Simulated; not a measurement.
# Bands by layer and vacuum level of the (100) face of CsCl-type TiAu (10-atom slab), part 2 of 4

Wanted: the bands by layer, the work function or ionisation potential, and valence spectra of the (100) face of CsCl-type TiAu (10-atom slab). Spin–orbit coupling is left out of the bands unless a step names it.

DFT, LDA, plane-wave PAW, default files, scalar-relativistic.

So far. Step 2 (The crystal that the slab is cut from): At this lattice the functional leaves a pressure of -9.2 GPa, which narrows the bands against the functional's own equilibrium. At the Fermi level the DOS is 4.13 states/eV a cell, and on the broadened curves Ti 3d holds 82 % of the total there.

## Step 3: Relaxation

System of this step: TiAu. The cell holds 10 atoms: 5 Au and 5 Ti. Its edges and angles: a = 3.254 Å, b = 3.254 Å, c = 28.643 Å, α = 90.0°, β = 90.0°, γ = 90.0°. It derives from TiAu. How the cell was made: stoichiometric; faces unlike. Regions: L1, 1 atom (1 Au); L2, 1 atom (1 Ti); L3, 1 atom (1 Au); mid, 2 atoms (1 Au and 1 Ti); rest, 5 atoms (3 Ti and 2 Au). Vacuum lies along c.

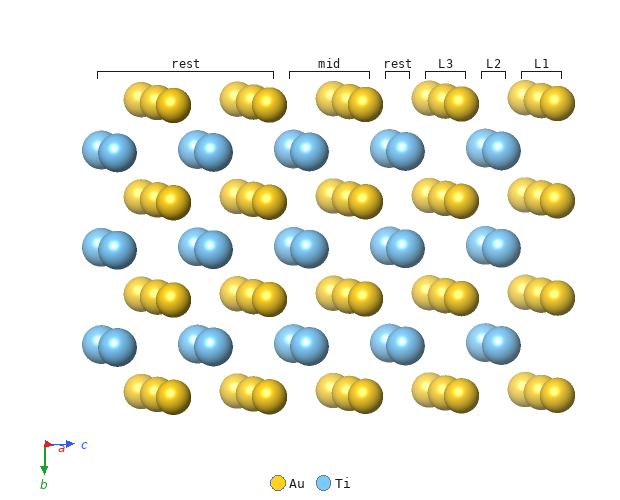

The cell of this step (gold yellow, titanium blue). 2×3×1 cells are drawn. Some periodic images of atoms are drawn too.

The cut or typed positions aren't at rest, and spectra shift with geometry, so the relaxation comes first. 4 atoms are held to stand for the bulk. A dipole correction cancels the field between unlike faces.

Contents of input.yaml:

```yaml
crystal:
  lattice:
    - [3.254, 0.0, 0.0]
    - [0.0, 3.254, 0.0]
    - [0.0, 0.0, 28.643]
  atoms:
    - { symbol: Au, position: [1.0, 1.0, 0.755612191] }
    - { symbol: Ti, position: [0.5, 0.5, 0.698809482] }
    - { symbol: Au, position: [1.0, 1.0, 0.642006773] }
    - { symbol: Ti, position: [0.5, 0.5, 0.585204064] }
    - { symbol: Au, position: [1.0, 1.0, 0.528401355] }
    - { symbol: Ti, position: [0.5, 0.5, 0.471598645] }
    - { symbol: Au, position: [1.0, 1.0, 0.414795936] }
    - { symbol: Ti, position: [0.5, 0.5, 0.357993227] }
    - { symbol: Au, position: [1.0, 1.0, 0.301190518] }
    - { symbol: Ti, position: [0.5, 0.5, 0.244387809] }
kpoints:
  mp_grid: { grid: [10, 10, 1] }
scf:
  occupations: { method: fermi_dirac, width: 0.05 }
  n_extra_bands: 10
hamiltonian:
  xc: lda
  pseudopotentials: { kind: paw }
output:
  forces: true
  write_potential: true
  volumetric_format: []
efield:
  axis: 3
  dipole_correction: true
relax:
  f_tol: 0.03
  max_steps: 45
  constraints: [{ sites: [6, 7, 8, 9] }]
```

Run with:

```sh
> dft run input.yaml --threads 4 --pin off --max-ram 14336MiB --backend cpu --events-out ev --progress --plain --runs-dir out
```

Numbers of over 12 decimals in the logs are rounded to 6 here.

Output:

```text
[...]
Crystal: 10 atoms, lattice volume = 303.287 Å³
Basis set: ecut = 420 eV, 5975 PW (Γ)
Bands: 88, of which v1, the nominal top of the filled ones, is band 78 counted from 1 (77 counted from 0)
Symmetry: 8 space group operations
[...]
k-points: 21 of 100
[...]
SCF iter   1: F=—  HF=-76576.581341 eV  |F-HF|=—  |Δ(HF+E_count)|=         —  Δρ=1.52e-2  dr2=2.03e1  ethr=1.77e-3  p=-0.063 e·Å  D=-3.75e-2 V/Å  ΔV_dip=1.07 eV  dr2_dipole=1.80e1  V_vac-E_F(+/−)=5.07/4.01 eV  ⟨swp⟩=6.9  Hψ=6652  notcnv=0
efield: sawtooth ramp at fractional position 0.9500 (placed from the atoms, in the widest stretch of the axis that holds none; the zero of the levels goes with the place), width 0.1000; the density the first Hamiltonian is built on has a dipole p = -0.063 e·Å; the dipole correction subtracts the counter field D = -3.75e-2 V/Å, which shifts the + side's vacuum level by +1.07 eV against the − side's; the planar-averaged density in the ramp window peaks in size at 1.5e-4 e/Å³
[...]
SCF iter   2: F=—  HF=-76576.522395 eV  |F-HF|=—  |Δ(HF+E_count)|=   5.89e-2  Δρ=3.19e-3  dr2=2.19e-1  ethr=1.77e-3  p=-0.065 e·Å  D=-3.90e-2 V/Å  ΔV_dip=1.12 eV  dr2_dipole=1.84e-1  V_vac-E_F(+/−)=5.15/4.03 eV  ⟨swp⟩=2.0  Hψ=2299  notcnv=0
[...]
SCF iter   7: F=-76576.519873 eV  HF=-76576.519874 eV  |F-HF|=5.87e-7  |Δ(HF+E_count)|=   1.63e-6  Δρ=2.11e-5  dr2=2.33e-6  ethr=1.45e-8  p=-0.061 e·Å  D=-3.62e-2 V/Å  ΔV_dip=1.04 eV  dr2_dipole=7.34e-8  V_vac-E_F(+/−)=5.12/4.08 eV  ⟨swp⟩=13.7  Hψ=18746  notcnv=0
WARN: efield: at this solve's end the planar-averaged density reaches 6.23e-5 e/Å³ inside the ramp window [0.9151, 0.0849] (bound 1e-5 e/Å³); the window's nearer edge stands 4.57 Å from this solve's nearest atom along the axis. Its work functions, free energy, forces, stress, dipole, levels and responses can be off, and this figure does not tell by how much. A short vacuum, a low `basis.ecutwfc` or `basis.ecutrho_ratio` and negative occupations (`scf.occupations.method`) can put density there. See the manual's quickstart, § The vacuum guard
SCF 1 converged in 7 iterations: F = -76576.519873 eV  dr2 = 2.33e-6
[...]
relax step   1: F+E_penalty+E_count = -76576.51987341 eV  Δ(F+E_penalty+E_count) = +0.000e0 eV  max|allowed force component| = 9.739e-1 eV/Å  Δτ_max = 0.0000 Å  (7 SCF iters, dr2 threshold 2.25e-5 eV, accepted)
[...]
iter 1 solved again at ethr=2.06e-4 eV; its pass at ethr=3.10e-3 eV (dr2=3.19e-1 eV) is discarded
SCF iter   1: F=—  HF=-76576.724281 eV  |F-HF|=—  |Δ(HF+E_count)|=         —  Δρ=8.97e-3  dr2=5.68e-1  ethr=2.06e-4  p=-0.061 e·Å  D=-3.62e-2 V/Å  ΔV_dip=1.04 eV  dr2_dipole=2.50e-1  V_vac-E_F(+/−)=5.13/4.09 eV  ⟨swp⟩=2.0  Hψ=6299  notcnv=0
efield: sawtooth ramp at fractional position 0.9500 (handed on by an earlier solve), width 0.1000; the density the first Hamiltonian is built on has a dipole p = -0.061 e·Å; the dipole correction subtracts the counter field D = -3.62e-2 V/Å, which shifts the + side's vacuum level by +1.04 eV against the − side's; the planar-averaged density in the ramp window peaks in size at 6.6e-5 e/Å³
eigensolver tolerance schedule calibrated: the retry pair's looser diagonalisation under-reported the residual by θ = 0.44 (0.37/decade); ethr = c·dr2/N_el runs at the constant in force after the calibration composes with the one it found (an armed cap, an earlier calibration), c = 7.2e-3
[...]
SCF iter   2: F=—  HF=-76576.702767 eV  |F-HF|=—  |Δ(HF+E_count)|=   2.15e-2  Δρ=5.78e-3  dr2=1.63e-1  ethr=2.64e-5  p=-0.075 e·Å  D=-4.48e-2 V/Å  ΔV_dip=1.28 eV  dr2_dipole=2.66e-3  V_vac-E_F(+/−)=5.38/4.09 eV  ⟨swp⟩=3.8  Hψ=4468  notcnv=0
[...]
SCF iter   7: F=-76576.667842 eV  HF=-76576.667843 eV  |F-HF|=5.89e-7  |Δ(HF+E_count)|=   7.90e-7  Δρ=2.04e-5  dr2=1.94e-6  ethr=2.76e-9  p=-0.068 e·Å  D=-4.07e-2 V/Å  ΔV_dip=1.17 eV  dr2_dipole=2.45e-10  V_vac-E_F(+/−)=5.26/4.09 eV  ⟨swp⟩=13.4  Hψ=18888  notcnv=0
[...]
SCF 2 converged in 7 iterations: F = -76576.667842 eV  dr2 = 1.94e-6
relax step   2: F+E_penalty+E_count = -76576.66784241 eV  Δ(F+E_penalty+E_count) = -1.480e-1 eV  max|allowed force component| = 3.620e-1 eV/Å  Δτ_max = 0.1903 Å  (7 SCF iters, dr2 threshold 5.93e-5 eV, accepted)
[...]
SCF iter   8: F=-76576.758420 eV  HF=-76576.758422 eV  |F-HF|=2.29e-6  |Δ(HF+E_count)|=   9.03e-7  Δρ=2.28e-5  dr2=3.02e-6  ethr=5.29e-9  p=-0.069 e·Å  D=-4.10e-2 V/Å  ΔV_dip=1.17 eV  dr2_dipole=4.10e-8  V_vac-E_F(+/−)=5.29/4.11 eV  ⟨swp⟩=13.3  Hψ=18805  notcnv=0
[...]
SCF 3 converged in 8 iterations: F = -76576.758420 eV  dr2 = 3.02e-6
relax step   3: F+E_penalty+E_count = -76576.75841996 eV  Δ(F+E_penalty+E_count) = -9.058e-2 eV  max|allowed force component| = 1.605e-1 eV/Å  Δτ_max = 0.1948 Å  (8 SCF iters, dr2 threshold 8.19e-6 eV, accepted)
[...]
relax step   4: F+E_penalty+E_count = -76576.82669456 eV  Δ(F+E_penalty+E_count) = -6.827e-2 eV  max|allowed force component| = 9.569e-2 eV/Å  Δτ_max = 0.2000 Å  (9 SCF iters, dr2 threshold 3.56e-6 eV, accepted)
[...]
relax step   5: F+E_penalty+E_count = -76576.84534201 eV  Δ(F+E_penalty+E_count) = -1.865e-2 eV  max|allowed force component| = 7.741e-2 eV/Å  Δτ_max = 0.1924 Å  (9 SCF iters, dr2 threshold 1.80e-6 eV, accepted)
[...]
relax step   6: F+E_penalty+E_count = -76576.84575176 eV  Δ(F+E_penalty+E_count) = -4.097e-4 eV  max|allowed force component| = 7.346e-2 eV/Å  Δτ_max = 0.0214 Å  (7 SCF iters, dr2 threshold 2.13e-6 eV, accepted)
[...]
relax step   7: F+E_penalty+E_count = -76576.84645559 eV  Δ(F+E_penalty+E_count) = -7.038e-4 eV  max|allowed force component| = 1.338e-2 eV/Å  Δτ_max = 0.0123 Å  (6 SCF iters, dr2 threshold 3.53e-6 eV, accepted)
[...]
SCF iter   3: F=-76576.846456 eV  HF=-76576.846456 eV  |F-HF|=3.01e-8  |Δ(HF+E_count)|=   8.89e-9  Δρ=2.35e-6  dr2=3.85e-8  ethr=6.45e-11  p=-0.070 e·Å  D=-4.17e-2 V/Å  ΔV_dip=1.19 eV  dr2_dipole=4.13e-9  V_vac-E_F(+/−)=5.29/4.09 eV  ⟨swp⟩=11.0  Hψ=14366  notcnv=0
[...]
SCF 8 converged in 3 iterations: F = -76576.846456 eV  dr2 = 3.85e-8
relax step   8: F+E_penalty+E_count = -76576.84645584 eV  Δ(F+E_penalty+E_count) = -2.486e-7 eV  max|allowed force component| = 1.344e-2 eV/Å  Δτ_max = 0.0000 Å  (3 SCF iters, accepted)
NSCF: frozen V_eff on 21 k-points
the band table was solved once a step of the walk had ended and its energy, with any forces and stress, was formed, with the checks that follow a solve (7953 applications of the Hamiltonian). They found nothing against the state; the energy, forces and stress were not computed again (output.eigenvalues in the input reference)
WARN: The output density's exchange-correlation potential varies sharply where the density is thin. Do not read a vacuum level from v_tot or v_xc, or from such a field of the output density. On a cell that repeats whose density bears no net charge and no dipole along the vacuum's axis use v_es (v_loc + v_h of the components); under efield.dipole_correction with no amplitude use v_es + v_field, which holds any externa [...]
SCF converged after 3 iterations
Free energy (F): -76576.846456 eV
[...]
Internal energy: -76576.688389 eV  (E = F + TS)
E sigma→0 (E₀):  -76576.767422 eV
Entropy (-TS):   -0.158067 eV (-15.807 meV/atom)
Fermi energy:    7.686031 eV
Dipole field:    D = -0.041632 V/Å  (p = -0.069779 e·Å, saw-weighted, corrected)
Work function:   Φ+ = 5.2847 eV   Φ− = 4.0917 eV
Levels:          The Fermi level and band energies are counted from a zero that moves with the ramp; work functions are not
Vacuum region:   at the solve's end the planar-averaged density reaches 7.39e-5 e/Å³ inside the ramp window [0.9151, 0.0849] (bound 1e-5 e/Å³), and -1.15e-5 e/Å³ on another of its planes; by the running means of the window's planes the mean density over a ramp is at most 6.39e-5 e/Å³, which is held to the bound (the quickstart, § The vacuum guard, A window that rings)
[...]
--- Forces (eV/Å), atoms counted from 1 ---
  atom   1  Au    -0.00000000     0.00000000    -0.00024878
  atom   2  Ti    -0.00000000     0.00000000    -0.00459185
  atom   3  Au     0.00000000     0.00000000    -0.00579661
  atom   4  Ti     0.00000000     0.00000000     0.01343801
  atom   5  Au    -0.00000000     0.00000000     0.00427481
  atom   6  Ti     0.00000000     0.00000000    -0.00323185
  atom   7  Au    -0.00000000     0.00000000    -0.38419313
  atom   8  Ti    -0.00000000     0.00000000    -0.30206644
  atom   9  Au    -0.00000000     0.00000000    -0.47740022
  atom  10  Ti    -0.00000000     0.00000000     1.15963446
  max |Σ_I F_I| component: 1.82e-4 eV/Å
--- Band table (eV; the first three rows and the last of 21) ---
  k-point 0: bands = [... 74 lower, 7.4841, 7.5670, 7.7318, 7.7694, 7.8311, 7.8584, 7.8584, 7.9600, ... 6 higher]
  k-point 1: bands = [... 74 lower, 7.5290, 7.5546, 7.7017, 7.7898, 7.7974, 7.9258, 7.9732, 8.0533, ... 6 higher]
  k-point 2: bands = [... 74 lower, 7.5573, 7.6036, 7.7005, 7.7405, 7.8448, 7.9213, 7.9818, 8.0860, ... 6 higher]
  k-point 20: bands = [... 74 lower, 6.3909, 6.3909, 6.8393, 6.8393, 8.0234, 8.0234, 8.2544, 8.5299, ... 6 higher]
--- Relaxed structure (8 steps of the walk, 8 accepted, 0 SCFs on fresh bases) ---
  F+E_penalty+E_count = -76576.84645584 eV   max|allowed force component| = 1.344e-2 eV/Å
  atoms:
    - { symbol: Au, position: [1.0, 1.0, 0.729165] }
    - { symbol: Ti, position: [0.5, 0.5, 0.681693] }
    - { symbol: Au, position: [1.0, 1.0, 0.622716] }
    - { symbol: Ti, position: [0.5, 0.5, 0.572193] }
    - { symbol: Au, position: [1.0, 1.0, 0.519767] }
    - { symbol: Ti, position: [0.5, 0.5, 0.465793] }
    - { symbol: Au, position: [1.0, 1.0, 0.414796] }
    - { symbol: Ti, position: [0.5, 0.5, 0.357993227] }
    - { symbol: Au, position: [1.0, 1.0, 0.301190518] }
    - { symbol: Ti, position: [0.5, 0.5, 0.244387809] }
```

It took 2.2 min on 4 threads of Arm Neoverse V1, shared host; peak memory 1.1 GiB.

Step by step:

| step | energy less that of the first step (eV) | largest force component (eV/Å) |
| --- | --- | --- |
| 1 | 0.0000 | 0.9739 |
| 2 | -0.1480 | 0.3620 |
| 3 | -0.2385 | 0.1605 |
| 4 | -0.3068 | 0.0957 |
| 5 | -0.3255 | 0.0774 |
| 6 | -0.3259 | 0.0735 |
| 7 | -0.3266 | 0.0134 |
| 8 | -0.3266 | 0.0134 |

Forces are held to the 8 operations that the run works with; a distortion that breaks them can't arise in this run.

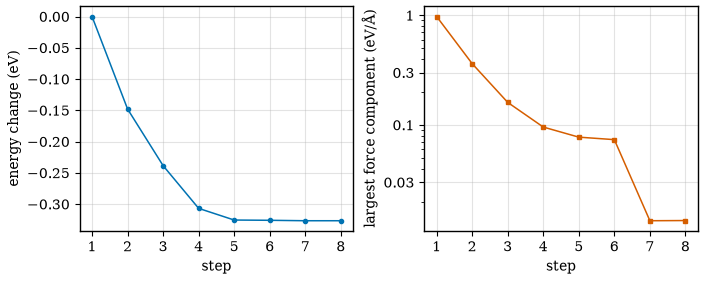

Energy and largest force along the relaxation.

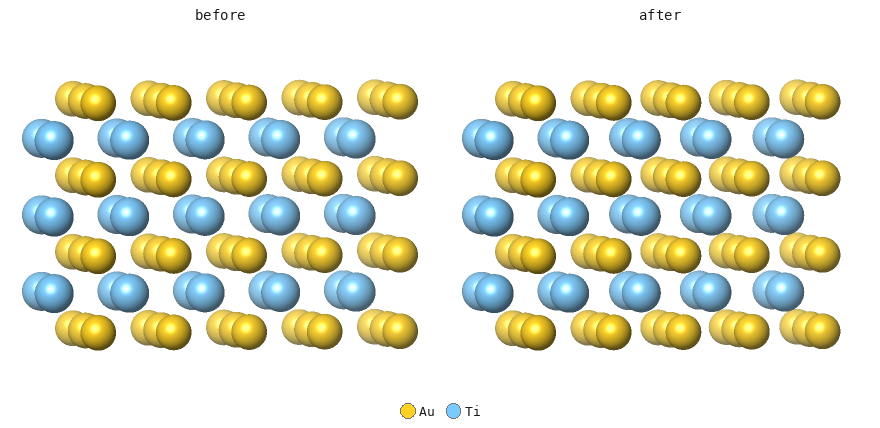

Before and after, at one scale.

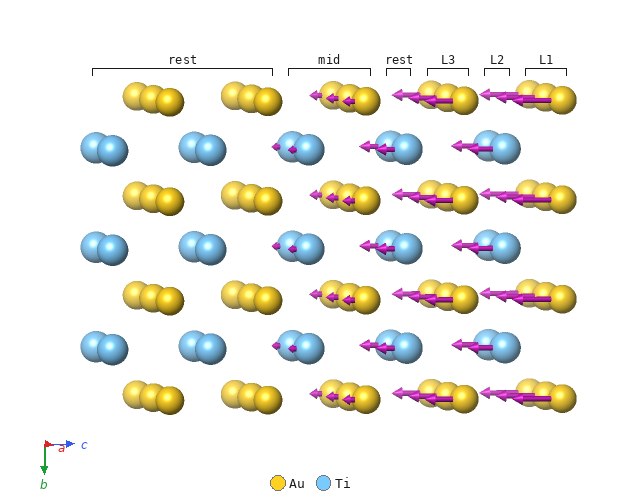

Displacements in the relaxation, exaggerated; the longest in the cell stands for 0.76 Å. 2×3×1 cells are drawn. Some periodic images of atoms are drawn too.

The atoms that moved most (Å):

| atom | dx | dy | dz | length |
| --- | --- | --- | --- | --- |
| Au1 | 0.000 | 0.000 | -0.758 | 0.758 |
| Au3 | 0.000 | 0.000 | -0.553 | 0.553 |
| Ti2 | 0.000 | 0.000 | -0.490 | 0.490 |
| Ti4 | 0.000 | 0.000 | -0.373 | 0.373 |
| Au5 | 0.000 | 0.000 | -0.247 | 0.247 |
| Ti6 | 0.000 | 0.000 | -0.166 | 0.166 |

Numbers from this step:

- free energy: -76576.8465 eV
- energy at zero smearing: -76576.7674 eV
- smearing term TS: 0.1581 eV
- Fermi energy: 7.686 eV
- symmetry operations: 8
- work function, upper face: 5.285 eV
- work function, lower face: 4.095 eV

Moves this large partly reflect the lattice, which isn't this functional's own: the parent crystal stands at -9.2 GPa.

## Step 4: Layer-resolved bands, DOS and potential

This is the main run. States are solved along the surface zone's path and weighed by where they lie along the normal, since photoemission sees the top layers.

Contents of input.yaml:

```yaml
crystal:
  lattice:
    - [3.254, 0.0, 0.0]
    - [0.0, 3.254, 0.0]
    - [0.0, 0.0, 28.643]
  atoms:
    - { symbol: Au, position: [1.0, 1.0, 0.729165032] }
    - { symbol: Ti, position: [0.5, 0.5, 0.6816932306] }
    - { symbol: Au, position: [1.0, 1.0, 0.6227160646] }
    - { symbol: Ti, position: [0.5, 0.5, 0.5721931658] }
    - { symbol: Au, position: [1.0, 1.0, 0.519766714] }
    - { symbol: Ti, position: [0.5, 0.5, 0.465792772] }
    - { symbol: Au, position: [1.0, 1.0, 0.414795936] }
    - { symbol: Ti, position: [0.5, 0.5, 0.357993227] }
    - { symbol: Au, position: [1.0, 1.0, 0.301190518] }
    - { symbol: Ti, position: [0.5, 0.5, 0.244387809] }
kpoints:
  mp_grid: { grid: [12, 12, 1] }
scf:
  occupations: { method: fermi_dirac, width: 0.05 }
  n_extra_bands: 11
hamiltonian:
  xc: lda
  pseudopotentials: { kind: paw }
output:
  forces: true
  write_potential: true
  volumetric_format: []
  dos:
    projected: true
    de: 0.05
    e_range: [-30, 12]
    method: { smearing: { sigma: 0.15, scheme: gaussian } }
  eigenstates:
    kpoints:
      - [0.5, 0.5, 0.0]
      - [0.475, 0.475, 0.0]
      - [0.45, 0.45, 0.0]
      - [0.425, 0.425, 0.0]
      - [0.4, 0.4, 0.0]
      - [0.375, 0.375, 0.0]
      # [... 40 more points ...]
      - [0.5, 0.42857143, 0.0]
      - [0.5, 0.46428571, 0.0]
    e_range: [-8.0, 4.0]
    unfold:
      supercell_matrix: [[1, 0, 0], [0, 1, 0], [0, 0, 1]]
      layers:
        axis: 3
        edges: [0.104738, 0.329592, 0.409815, 0.563738, 0.652204, 0.868814]
efield:
  axis: 3
  dipole_correction: true
```

Output:

```text
[...]
Crystal: 10 atoms, lattice volume = 303.287 Å³
Basis set: ecut = 420 eV, 5975 PW (Γ)
Bands: 89, of which v1, the nominal top of the filled ones, is band 78 counted from 1 (77 counted from 0)
Symmetry: 8 space group operations
[...]
k-points: 28 of 144
[...]
SCF iter   1: F=—  HF=-76576.871771 eV  |F-HF|=—  |Δ(HF+E_count)|=         —  Δρ=1.00e-2  dr2=5.91e0  ethr=1.77e-3  p=-0.083 e·Å  D=-4.95e-2 V/Å  ΔV_dip=1.42 eV  dr2_dipole=4.64e0  V_vac-E_F(+/−)=5.35/3.95 eV  ⟨swp⟩=7.6  Hψ=9622  notcnv=0
[...]
SCF iter   9: F=-76576.845077 eV  HF=-76576.845077 eV  |F-HF|=2.12e-9  |Δ(HF+E_count)|=   4.19e-9  Δρ=3.12e-6  dr2=5.13e-8  ethr=6.45e-11  p=-0.070 e·Å  D=-4.18e-2 V/Å  ΔV_dip=1.20 eV  dr2_dipole=8.20e-9  V_vac-E_F(+/−)=5.29/4.09 eV  ⟨swp⟩=14.1  Hψ=21390  notcnv=0
[...]
SCF 1 converged in 9 iterations: F = -76576.845077 eV  dr2 = 5.13e-8
[...]
efield: sawtooth ramp at fractional position 0.9368 (kept from the solve that this one continues, or follows in the run), width 0.1000; the density the first Hamiltonian is built on has a dipole p = -0.070 e·Å; the dipole correction subtracts the counter field D = -4.18e-2 V/Å, which shifts the + side's vacuum level by +1.20 eV against the − side's; the planar-averaged density in the ramp window peaks in size at 3.0e-5 e/Å³
[...]
SCF converged after 9 iterations
Free energy (F): -76576.845077 eV
[...]
Internal energy: -76576.681795 eV  (E = F + TS)
E sigma→0 (E₀):  -76576.763436 eV
Entropy (-TS):   -0.163282 eV (-16.328 meV/atom)
Fermi energy:    7.704931 eV
Dipole field:    D = -0.041933 V/Å  (p = -0.070283 e·Å, saw-weighted, corrected)
Work function:   Φ+ = 5.2894 eV   Φ− = 4.0881 eV
[...]
--- Forces (eV/Å), atoms counted from 1 ---
  atom   1  Au    -0.00000000     0.00000000     0.00021044
  atom   2  Ti    -0.00000000     0.00000000     0.02297589
  atom   3  Au    -0.00000000     0.00000000    -0.02798221
  atom   4  Ti     0.00000000     0.00000000     0.01180548
  atom   5  Au    -0.00000000     0.00000000     0.00297695
  atom   6  Ti     0.00000000     0.00000000     0.00118655
  atom   7  Au    -0.00000000     0.00000000    -0.36255568
  atom   8  Ti    -0.00000000     0.00000000    -0.31707122
  atom   9  Au    -0.00000000     0.00000000    -0.48534111
  atom  10  Ti    -0.00000000     0.00000000     1.15370912
  max |Σ_I F_I| component: 8.58e-5 eV/Å
--- Band table (eV; the first three rows and the last of 28) ---
  k-point 0: bands = [... 74 lower, 7.4989, 7.5830, 7.7489, 7.7813, 7.8462, 7.8714, 7.8714, 7.9736, ... 7 higher]
  k-point 1: bands = [... 74 lower, 7.5419, 7.5612, 7.7282, 7.7986, 7.8182, 7.9419, 7.9637, 8.0095, ... 7 higher]
  k-point 2: bands = [... 74 lower, 7.5330, 7.6114, 7.6817, 7.7709, 7.8269, 7.9430, 8.0512, 8.0784, ... 7 higher]
  k-point 27: bands = [... 74 lower, 6.4044, 6.4044, 6.8513, 6.8513, 8.0410, 8.0410, 8.2685, 8.5466, ... 7 higher]
```

It took 87 s on 4 threads; peak memory 1.6 GiB; 5.7 min of CPU time.

Numbers from this step:

| Item | Value |
| --- | --- |
| free energy | -76576.8451 eV |
| energy at zero smearing | -76576.7634 eV |
| smearing term TS | 0.1633 eV |
| Fermi energy | 7.705 eV |
| share of occupied states in no projected shell | 0.0259 of the occupied states in the window |
| DOS at the Fermi level | 19.66 states/eV/cell |
| work function, upper face | 5.288 eV |
| work function, lower face | 4.089 eV |

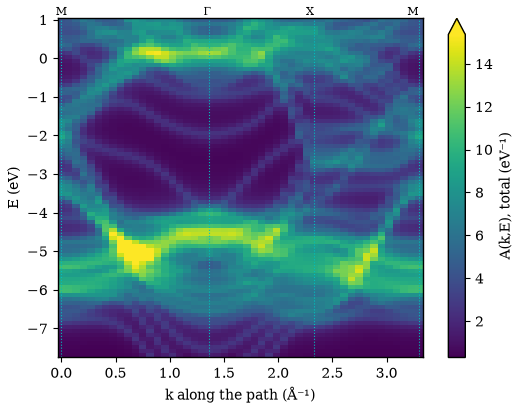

A(k,E), total over k along the path and E. Zero: Fermi level.

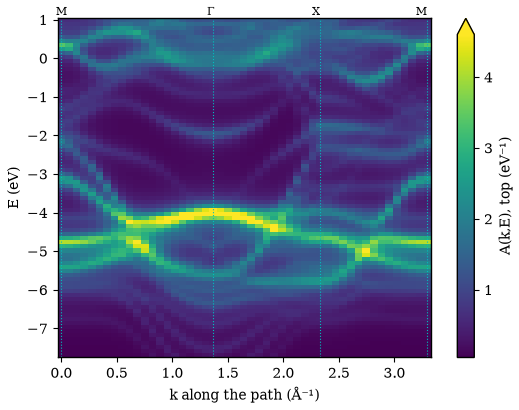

A(k,E), top over k along the path and E. Zero: Fermi level.

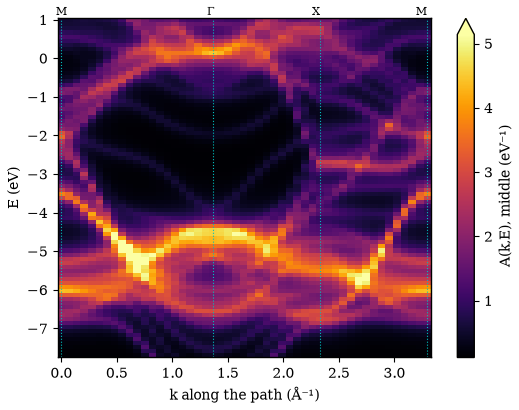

A(k,E), middle over k along the path and E. Zero: Fermi level.

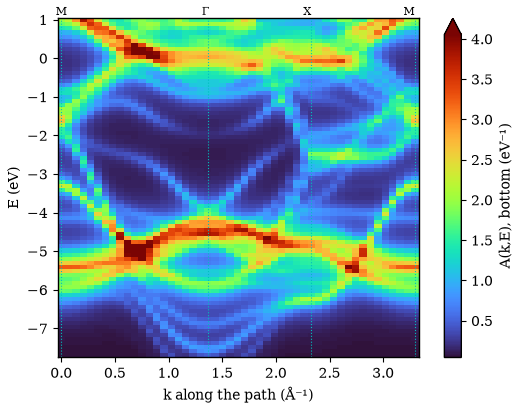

A(k,E), bottom over k along the path and E. Zero: Fermi level.

(Part 2 of 4 ends here.)

[Logs are printed without paths, hosts, clocks, repeated set-up lines and the standing remarks that a program may print on its own settings, such as how far it seeks lower states.]

[Hosts, paths, dates, database ids (printed as entryN), source tags and the programs' standing remarks are cut or masked in the printed files.]

[Maps of the electrostatic potential energy from the program leave out the sawtooth potential of an applied field or a dipole correction, so their vacuum need not be flat; work functions include it.]
